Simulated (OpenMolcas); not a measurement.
**PH3 (phosphine), step by step**

Aim: a single-point energy (HF/ANO-RCC-VDZP), then the energy (CASSCF(8,8)/ANO-RCC-VDZP), then a single-point energy (CASPT2(8,8)/ANO-RCC-VDZP) of PH3 (phosphine). 

The results are computed with OpenMolcas 26.06.

**The experiment to reproduce.**

From NIST CCCBDB, for the gas: dipole moment 0.58 D.

How close the calculation comes is told below.

**1. The structure to begin with**

The species is PH3 (4 atoms), meant as a singlet with charge 0. As SMILES, `P`. Geometry: relaxed at PBE0-D4/def2-TZVP.

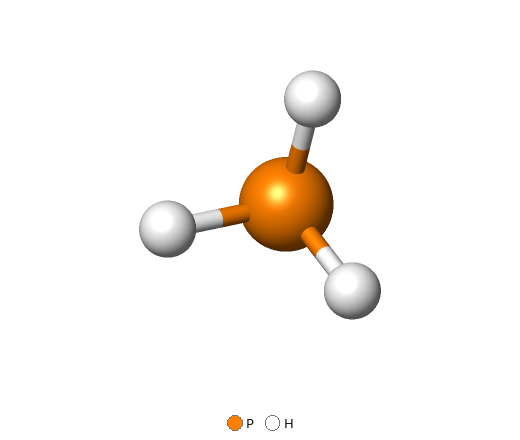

Viewed from a chosen angle; phosphorus orange, hydrogen white.

**2. A single-point energy at HF/ANO-RCC-VDZP (DKH2) (run 1)**

Input file step1.inp:

```
&GATEWAY
  Coord
  4
  angstrom
  P        0.346000      -0.326500      -0.332800
  H        0.630900      -0.034000       1.027000
  H       -1.005500      -0.663000      -0.057200
  H        0.028700       1.023500      -0.636900
  Basis
  ANO-RCC-VDZP
  Group
  NoSym

&SEWARD

&SCF
  PrOrbitals
  0
```

Command:

```sh
export MOLCAS_MEM=1860
pymolcas step1.inp > step1.log
```

What it wrote:

```text
--- Start Module: gateway ---
[...]
--- Stop Module: gateway /rc=_RC_ALL_IS_WELL_ ---
--- Start Module: seward ---
[...]
      Basis functions           33
--- Stop Module: seward /rc=_RC_ALL_IS_WELL_ ---
[...]
--- Start Module: scf ---
[...]
       Convergence after   9 Iterations
[...]
::    Total SCF energy                               -343.3030448555
[...]
      Total spin, S                                     0.0000000000
[...]
      Total electronic charge=   18.000000
      Total            charge=   -0.000000
[...]
      Dipole Moment (debye):
      Origin of the operator (angstrom)=    0.3050   -0.2878   -0.2933
                   X= -3.8470E-01               Y=  3.6314E-01               Z=  3.6988E-01           Total=  6.4551E-01
      Quadrupole Moment (debye*angstrom):
[...]
--- Stop Module: scf /rc=_RC_ALL_IS_WELL_ ---
[...]
```

Run time: 2.3 s. Hardware: 1 thread of Arm Neoverse V1, shared host; peak memory 0.38 GiB.

**3. The energy at CASSCF(8,8)/ANO-RCC-VDZP (DKH2) (run 2)**

Input file step2.inp:

```
&gateway
coord
4
angstrom
P        0.346000      -0.326500      -0.332800
H        0.630900      -0.034000       1.027000
H       -1.005500      -0.663000      -0.057200
H        0.028700       1.023500      -0.636900
basis
ANO-RCC-VDZP
group
NoSym
&seward
&rasscf
fileorb
$CurrDir/step1.ScfOrb
spin
1
nactel
8 0 0
inactive
5
ras2
8
orblisting
Nothing
orbappear
Compact
```

Command:

```sh
export MOLCAS_MEM=1860
pymolcas step2.inp > step2.log
```

What it wrote:

```text
--- Start Module: gateway ---
[...]
--- Stop Module: gateway /rc=_RC_ALL_IS_WELL_ ---
--- Start Module: seward ---
[...]
      Basis functions           33
--- Stop Module: seward /rc=_RC_ALL_IS_WELL_ ---
[...]
--- Start Module: rasscf ---
[...]
      Number of active orbitals                  8
[...]
      Spin quantum number                      0.0
[...]
      Active orbitals                            8
[...]
      Number of CSFs                          1764
[...]
      Number of root(s) required                 1
[...]
 ###    WARNING: Large orbital rotation.                                     ###
 ###############################################################################
      Molecular orbital  10 of symmetry 1 MO space 2  weight is    0.041018
[...]
 ###    WARNING: Large orbital rotation.                                     ###
 ###############################################################################
      Molecular orbital  19 of symmetry 1 MO space 3  weight is    0.337884
[...]
      Convergence after 29 iterations
[...]
      printout of CI-coefficients larger than  0.05 for root  1
      energy=    -343.365765
      conf/sym  11111111     Coeff  Weight
             1  22220000   0.97570 0.95199
            27  22200002  -0.06410 0.00411
            60  22020200  -0.06819 0.00465
            72  2ud20ud0  -0.05021 0.00252
            93  20220020  -0.06824 0.00466
           122  22uu0d0d   0.05189 0.00269
[...]
      Natural orbitals and occupation numbers for root  1
      sym 1:   1.990567   1.972683   1.972672   1.966274   0.018916   0.031159   0.031143   0.016586
      ************************************************************************************************************************
      *                                                    Final results                                                     *
[...]
::    RASSCF root number  1 Total energy:   -343.36576484
[...]
      Total electronic charge=   18.000000
      Total            charge=   -0.000000
[...]
      Dipole Moment (debye):
      Origin of the operator (angstrom)=    0.3050   -0.2878   -0.2933
                   X= -3.8490E-01               Y=  3.6335E-01               Z=  3.7003E-01           Total=  6.4583E-01
      Quadrupole Moment (debye*angstrom):
[...]
--- Stop Module: rasscf /rc=_RC_ALL_IS_WELL_ ---
[...]
```

Wall time 3.9 s (1 thread of Arm Neoverse V1, shared host); peak memory 0.38 GiB.

**4. A single-point energy at CASPT2(8,8)/ANO-RCC-VDZP (DKH2, ipea shift 0.25 Eh, pt2 variant SS) (run 3)**

Input file step3.inp:

```
>>> EXPORT MOLCAS_PRINT=2
&GATEWAY
Coord
4
angstrom
P        0.346000      -0.326500      -0.332800
H        0.630900      -0.034000       1.027000
H       -1.005500      -0.663000      -0.057200
H        0.028700       1.023500      -0.636900
Basis=ANO-RCC-VDZP
Group=NoSym
&SEWARD
&RASSCF
FileOrb=$CurrDir/step2.RasOrb
Spin=1
Nactel=8 0 0
Inactive=5
Ras2=8
OrbListing=Nothing
OrbAppear=Compact
&CASPT2
Imaginary=0.2
```

Command:

```sh
export MOLCAS_MEM=1860
pymolcas step3.inp > step3.log
```

What it wrote:

```text
--- Start Module: gateway ---
[...]
--- Stop Module: gateway /rc=_RC_ALL_IS_WELL_ ---
[...]
      Basis functions           33
[...]
--- Start Module: rasscf ---
[...]
      Number of active orbitals                  8
[...]
      Spin quantum number                      0.0
[...]
      Active orbitals                            8
[...]
      Number of CSFs                          1764
[...]
      Number of root(s) required                 1
[...]
      Convergence after  5 iterations
[...]
      printout of CI-coefficients larger than  0.05 for root  1
      energy=    -343.365765
      conf/sym  11111111     Coeff  Weight
             1  22220000  -0.97570 0.95199
            27  22200002   0.06410 0.00411
            60  22020200   0.06814 0.00464
            72  2ud20ud0   0.05013 0.00251
            93  20220020   0.06817 0.00465
           122  22uu0d0d  -0.05186 0.00269
[...]
      Natural orbitals and occupation numbers for root  1
      sym 1:   1.990567   1.972682   1.972673   1.966272   0.018916   0.031158   0.031147   0.016586
      ************************************************************************************************************************
      *                                                    Final results                                                     *
[...]
::    RASSCF root number  1 Total energy:   -343.36576485
[...]
      Total electronic charge=   18.000000
      Total            charge=   -0.000000
[...]
      Dipole Moment (debye):
      Origin of the operator (angstrom)=    0.3050   -0.2878   -0.2933
                   X= -3.8493E-01               Y=  3.6330E-01               Z=  3.7008E-01           Total=  6.4584E-01
      Quadrupole Moment (debye*angstrom):
[...]
--- Stop Module: rasscf /rc=_RC_ALL_IS_WELL_ ---
--- Start Module: caspt2 ---
[...]
      E2 (Variational):          -0.0840542812
      Total energy:            -343.4498191277
[...]
      Reference weight:           0.96364
[...]
::    CASPT2 Root  1     Total energy:   -343.44981913
[...]
--- Stop Module: caspt2 /rc=_RC_ALL_IS_WELL_ ---
[...]
```

Wall time 3.3 s (1 thread of Arm Neoverse V1, shared host); peak memory 0.38 GiB.

**5. Outcome**

| quantity | value |
| --- | --- |
| run 1, HF/ANO-RCC-VDZP: total energy | -343.30304 Eh |
| run 1, HF/ANO-RCC-VDZP: dipole moment | 0.65 D |
| run 1, HF/ANO-RCC-VDZP: HOMO energy | -10.57 eV |
| run 1, HF/ANO-RCC-VDZP: LUMO energy | 2.02 eV |
| run 1, HF/ANO-RCC-VDZP: HOMO–LUMO gap | 12.59 eV |
| run 2, CASSCF(8,8)/ANO-RCC-VDZP: total energy | -343.36576 Eh |
| run 2, CASSCF(8,8)/ANO-RCC-VDZP: dipole moment (CASSCF density) | 0.65 D |
| run 3, CASPT2(8,8)/ANO-RCC-VDZP: total energy | -343.44982 Eh |
| run 3, CASPT2(8,8)/ANO-RCC-VDZP: dipole moment (CASSCF density) | 0.65 D |

Mulliken charges (run 1, HF/ANO-RCC-VDZP) run from -0.05 on H2 to +0.16 on P1; they depend strongly on the basis. At HF/ANO-RCC-VDZP: The measured dipole moment is 0.58 D (NIST CCCBDB); the computed value is 0.07 D (11 %) too high. Mulliken charges (run 2, CASSCF(8,8)/ANO-RCC-VDZP) run from -0.05 on H2 to +0.14 on P1. Mulliken charges (run 3, CASPT2(8,8)/ANO-RCC-VDZP) of the CASSCF density run from -0.05 on H2 to +0.14 on P1.
